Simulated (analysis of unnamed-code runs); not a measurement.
# A hopping polaron: electron on W in CaWO₄

In CaWO₄ (I4₁/a) one electron was added, which traps itself on a W atom with the lattice distorted round it. The picture follows the energy (PBEsol+U, 96 atoms) while all atoms move in a straight line from the structure with the electron on one atom to that with it on another, 3.8 Å away, keeping the lowest state found at each point.

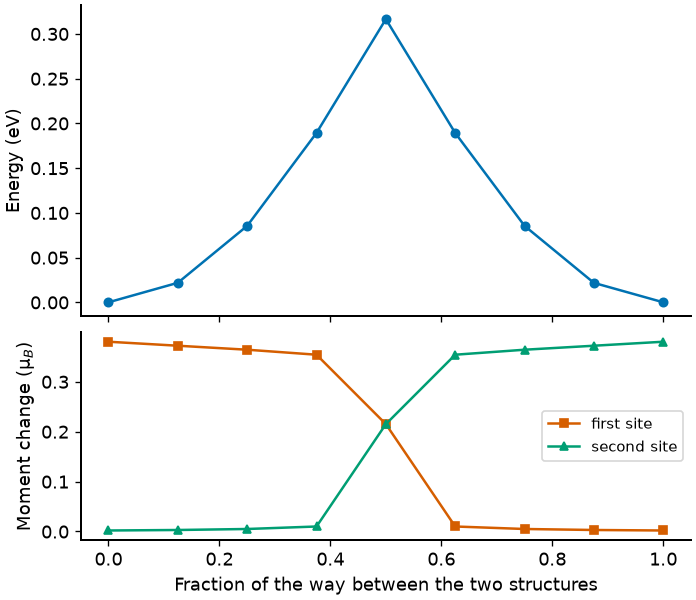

The energy rises to 0.32 eV halfway, and both ends are alike. At the start the electron sits on the first W atom, whose moment differs from that in the host by 0.38 μB; at the end it sits on the second. At the top both atoms share it (0.21 and 0.21 μB). The straight line between the structures isn't the lowest path, and only a few of its points were run, so this is a rough figure for the barrier. Both the trapping and the barrier depend on the U that was chosen.

Values given without a source come from calculations.

Measured cost of this study's runs, whether or not they are used above (CaWO4, 96 atoms, k-mesh 1×1×1, cutoff 420 eV), all on 1 × NVIDIA GB200 (shared by up to 2 runs) with 32 threads of Arm Neoverse V2, shared host:

| run | level | charge | runs | wall time |
| --- | --- | --- | --- | --- |
| relaxation of atoms | PBEsol+U | 0 | 1 | 4.7 s |
| relaxation of atoms | PBEsol+U, spin-polarised | -1 | 2 | 12 to 13 s each |
| SCF, from a saved state | PBEsol+U, spin-polarised | -1 | 10 | 2.6 to 5.9 s each |
| SCF | PBEsol+U, spin-polarised | -1 | 1 | 3.4 s |

Each time is that of one step. Some steps read the files of earlier runs, which need not all be listed here.
